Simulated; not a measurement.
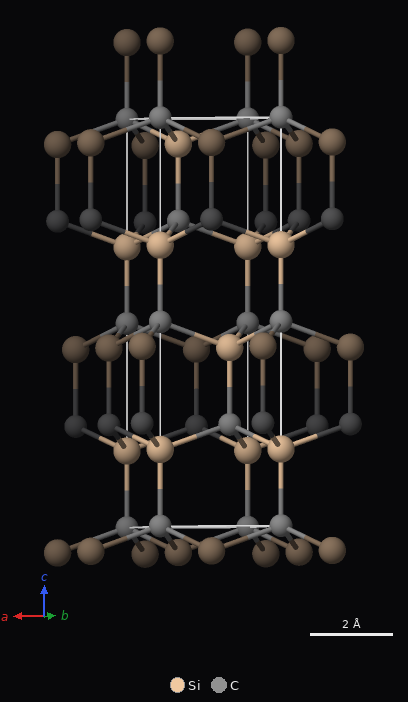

**Figure 1.** The input geometry (ball-and-stick view of the cell of the calculation, seen at an oblique angle; neighbours outside the cell are drawn fainter). Near neighbours in the crystal (not all of them lie inside the picture): Si has 4 C at 1.88 to 1.89 Å; C has 4 Si at 1.88 to 1.89 Å.

**Run report: SiC, single-point calculation**

The run: single-point calculation of SiC (P6₃mc, 8 atoms in the cell). Method and program: DFT r2SCAN, scalar-relativistic, plane waves, PAW, no spin polarisation.

The structure derives from a Materials Project entry.

**Input**
```yaml
crystal:
  lattice:
    - [3.07569415, 0.0, 0.0]
    - [-1.53784707, 2.66362927, 0.0]
    - [0.0, 0.0, 10.07064648]
  atoms:
    - { symbol: Si, position: [0.66666667, 0.33333333, 0.93784198] }
    - { symbol: Si, position: [0.33333333, 0.66666667, 0.43784198] }
    - { symbol: Si, position: [0.0, 0.0, 0.68789438] }
    - { symbol: Si, position: [0.0, 0.0, 0.18789438] }
    - { symbol: C, position: [0.66666667, 0.33333333, 0.74980259] }
    - { symbol: C, position: [0.33333333, 0.66666667, 0.24980259] }
    - { symbol: C, position: [0.0, 0.0, 0.50046005] }
    - { symbol: C, position: [0.0, 0.0, 0.00046005] }
basis:
  ecutwfc: 500
kpoints:
  mp_grid: { grid: [6, 6, 2] }
hamiltonian:
  xc: r2scan
scf:
  occupations: { method: gaussian, width: 0.1 }
output:
  forces: true
  stress: true
  eigenvalues: true
```

Launched with:
```bash
dft run input.yaml --threads 8 --pin off --max-ram 20480MiB --backend cpu --events-out ev --progress --plain --runs-dir out
```

**Log**
```
Engine: dft, x86_64-unknown-linux-gnu
Pseudopotentials: kind: paw
Pseudopotential: Si, paw, valence charge 4, recommended cutoff 500 eV (meta_gga), Si.paw
Pseudopotential: C, paw, valence charge 4, recommended cutoff 500 eV (meta_gga), C.paw
Functional definition: r2SCAN
  parameter k0 = 0.174
  parameter k1 = 0.065
  parameter a1 = 4.9479
  exchange = r2scan_x(k0 = k0, k1 = k1, a1 = a1)
  correlation = r2scan_c
Crystal: 8 atoms, lattice volume = 82.504 Å³
Basis set: ecut = 500 eV, 2137 PW (Γ), exchange–correlation on 96×96×300 points (64 copies of the dense FFT grid, shifted against one another)
Bands: 24, of which v1, the nominal top of the filled ones, is band 16 counted from 1 (15 counted from 0)
Symmetry: 12 space group operations
Space group: P63mc (ITA 186), of the structure as read, at distance tolerance 4.4e-5 Å
k-points: 14 of 72
Non-local potential: Si, projectors of the file, l = 0: 2, l = 1: 2, l = 2: 2
Non-local potential: C, projectors of the file, l = 0: 2, l = 1: 2, l = 2: 1
PAW form: soft (Blöchl's): semilocal exchange-correlation on the pseudo side does not see the compensation charge
PAW frozen core: Si, regenerated for the run's functional (the file was generated under x = pbe(κ = 0.804, μ = 0.2195149727645171), c = pbe(β = 0.06672455060314922))
PAW frozen core: C, regenerated for the run's functional (the file was generated under x = pbe(κ = 0.804, μ = 0.2195149727645171), c = pbe(β = 0.06672455060314922))
PAW one-centre angular grid: Si, 302 points (default); XC on 160 Gauss nodes
PAW one-centre angular grid: C, 302 points (default); XC on 239 of its mesh's 2573 points in the sphere
Initial density: superposition of atomic densities (neutral atoms: chi_scale 0, normalization atom), corrected by the library's trained network
Initial wavefunctions: pseudopotential atomic-orbital guess
Functional: x = r2scan, c = r2scan; τ floored in thin density (d = 2e-4 eV/Å³)
SCF iter   1: F=—  HF=-3565.135920 eV  |F-HF|=—  |Δ(HF+E_count)|=         —  Δρ=5.89e-3  dr2=1.94e-2  dr2_τ=7.86e-1  ethr=1.77e-3  ⟨swp⟩=6.1  Hψ=1907  notcnv=0
preconditioner: auto → none  [insulator: Δε(μ)=2.541 eV  Ē_g=12.817 eV  σ=0.100 eV  W_gap=1.00  n_scr=6 (ndim 8)  ℏωp=23.1 eV  f_vac=0.000  D(μ)=0.00/eV (n_scr^D=0)  ε∞_Penn≈4.3]
SCF iter   2: F=—  HF=-3565.315473 eV  |F-HF|=—  |Δ(HF+E_count)|=   1.80e-1  Δρ=4.06e-3  dr2=7.39e-3  dr2_τ=1.49e-4  ethr=6.06e-5  ⟨swp⟩=2.0  Hψ=740  notcnv=0  defer=44
SCF iter   3: F=—  HF=-3565.315642 eV  |F-HF|=—  |Δ(HF+E_count)|=   1.69e-4  Δρ=1.32e-3  dr2=1.80e-3  dr2_τ=1.00e-4  ethr=2.31e-5  ⟨swp⟩=2.0  Hψ=493  notcnv=0  defer=16
automatic band count: iteration 3 solves 22 bands in place of 24: the levels show a gap, and the empty bands left out lie too high to hold charge; the band table lists the bands solved (type scf.n_extra_bands for more)
SCF iter   4: F=—  HF=-3565.315429 eV  |F-HF|=—  |Δ(HF+E_count)|=   2.13e-4  Δρ=3.97e-4  dr2=1.60e-4  dr2_τ=2.30e-5  ethr=5.63e-6  ⟨swp⟩=2.1  Hψ=487  notcnv=0  defer=16
SCF iter   5: F=—  HF=-3565.315401 eV  |F-HF|=—  |Δ(HF+E_count)|=   2.82e-5  Δρ=8.22e-5  dr2=3.16e-6  dr2_τ=3.41e-7  ethr=4.99e-7  ⟨swp⟩=2.1  Hψ=458  notcnv=0  defer=16
SCF iter   6: F=—  HF=-3565.315402 eV  |F-HF|=—  |Δ(HF+E_count)|=   1.42e-6  Δρ=3.69e-5  dr2=1.46e-6  dr2_τ=2.58e-8  ethr=9.86e-9  ⟨swp⟩=2.0  Hψ=492  notcnv=0  defer=16
SCF iter   7: F=—  HF=-3565.315402 eV  |F-HF|=—  |Δ(HF+E_count)|=   2.42e-8  Δρ=1.46e-5  dr2=1.38e-7  dr2_τ=2.73e-9  ethr=4.58e-9  ⟨swp⟩=2.0  Hψ=439  notcnv=0  defer=16
SCF iter   8: F=-3565.315402 eV  HF=-3565.315402 eV  |F-HF|=1.84e-9  |Δ(HF+E_count)|=   2.86e-8  Δρ=2.10e-6  dr2=1.42e-9  dr2_τ=1.77e-10  ethr=3.13e-10  ⟨swp⟩=7.2  Hψ=1222  notcnv=0
SCF 1 converged in 8 iterations: F = -3565.315402 eV  dr2 = 1.42e-9
  greatest PAW one-centre occupation: 0.659 electrons in one spin orbital (limit 2), on the C atom at site 5 (counted from 0), in its partial waves of l = 0
```

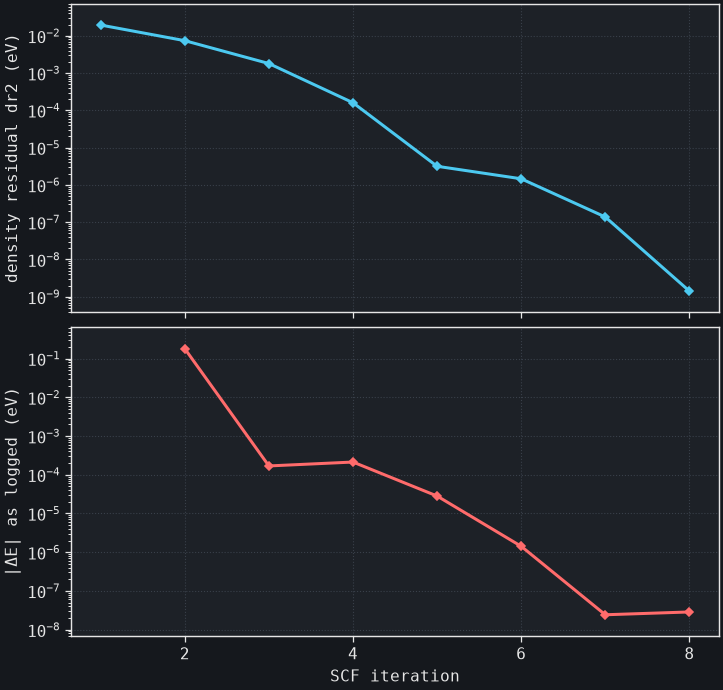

**Figure 2.** Convergence of the self-consistent field: density residual dr2 and size of the energy change against the SCF iteration. The residual falls at every step.

```
SCF converged after 8 iterations
Free energy (F): -3565.315402 eV
Harris-Foulkes:  -3565.315402 eV  (|F-HF|=1.84e-9)
Internal energy: -3565.315402 eV  (E = F + TS)
E sigma→0 (E₀):  -3565.315402 eV
Fermi energy:    10.772888 eV
--- Per-component energies (eV) ---
  E_band       = 102.994992
  E_kinetic    = 544.806512
  E_local      = -415.555265  (includes V_loc(G=0)·N_el)
  E_nonlocal   = 201.495465
  E_hartree    = 130.718326
  E_xc         = -405.647080
  E_vxc        = -474.856130  (∫ρ·V_xc dr)
  E_paw        = -2481.207256  (= ΣΔE_a)
  E_vpaw       = -36.618841  (= ΣTr[D̂ρ^β])
  E_aug_tail   = 0.000033  (compensation charges beyond the density's cutoff)
  E_vtau       = 22.286482  (kinetic-family band-sum trace: ∫τ·v_τ [+ j·A + Jᵃ·Aᵃ] dr)
  E_ewald      = -1139.521310
  E_core_change = -0.404827  (= ΣΔE_core)
  E_smearing   = -0.000000  (= −TS)
  E_closure    = -0.000000  (closes the sum)
  Σ components = -3565.315402   (vs F -3565.315402, Δ=0.00e0)
--- Forces (eV/Å), atoms counted from 1 ---
  atom   1  Si     0.00000000     0.00000000     0.00357063
  atom   2  Si     0.00000000    -0.00000000     0.00357063
  atom   3  Si     0.00000000    -0.00000000     0.00359090
  atom   4  Si     0.00000000     0.00000000     0.00359090
  atom   5  C      0.00000000     0.00000000    -0.00530449
  atom   6  C     -0.00000000    -0.00000000    -0.00530449
  atom   7  C      0.00000000     0.00000000    -0.00185886
  atom   8  C      0.00000000    -0.00000000    -0.00185886
  max |Σ_I F_I| component: 3.63e-6 eV/Å
--- Stress (GPa, compression-positive) ---
        0.476417       0.000000      -0.000000
        0.000000       0.476417       0.000000
        0.000000       0.000000       0.320881
  P = ⅓ Tr σ = 0.4246 GPa (4.246 kbar)
--- Band table (eV; the first three rows and the last of 14) ---
  k-point 0: bands = ["-6.8118", "-5.5923", "-5.5533", "-3.1740", "0.5570", "4.9021", "4.9501", "8.2282", "8.2282", "8.7130", "8.7130", "8.8632", "8.8632", "9.4245", "9.4752", "9.4752", "15.1423", "15.7356", "16.3576", "16.3905", "16.9961", "16.9961"]
  k-point 1: bands = ["-6.4955", "-6.4955", "-4.1840", "-4.1840", "2.0811", "2.0811", "7.8679", "7.8679", "8.3794", "8.3794", "8.3794", "8.3794", "9.2590", "9.2590", "9.2590", "9.2590", "15.3568", "15.3568", "16.8457", "16.8457", "17.0838", "17.0838"]
  k-point 2: bands = ["-6.3140", "-5.1139", "-5.0726", "-2.7665", "1.0076", "4.9056", "4.9776", "6.0600", "6.9569", "7.1064", "7.4665", "7.8759", "8.1930", "8.2574", "9.0782", "9.2163", "14.7571", "15.4815", "15.7543", "16.8842", "17.2303", "17.5575"]
  k-point 13: bands = ["-2.1237", "-2.1237", "-2.0510", "-2.0510", "1.8571", "1.8571", "2.1708", "2.1708", "3.5276", "3.5276", "4.2785", "4.2785", "6.6178", "6.6178", "6.9185", "6.9185", "13.1419", "13.1419", "16.7428", "16.7428", "16.7842", "16.7842"]
```

**Results in brief**

```tsv
quantity	value
outcome	converged
space group (tolerance 0.01 Å)	P6₃mc (186)
electrons treated	32
free energy	−3565.3154 eV
Fermi energy	10.773 eV
gap on the k-point mesh	2.60 eV
pressure	0.42 GPa
largest force (length of the vector)	0.005 eV/Å
hardware	8 threads of Intel Xeon @ 2.50GHz (Skylake/Cascade Lake), 32 GiB of memory available, shared host
wall time	1.7 s (CPU time 10 s)
peak memory	0.55 GiB
```
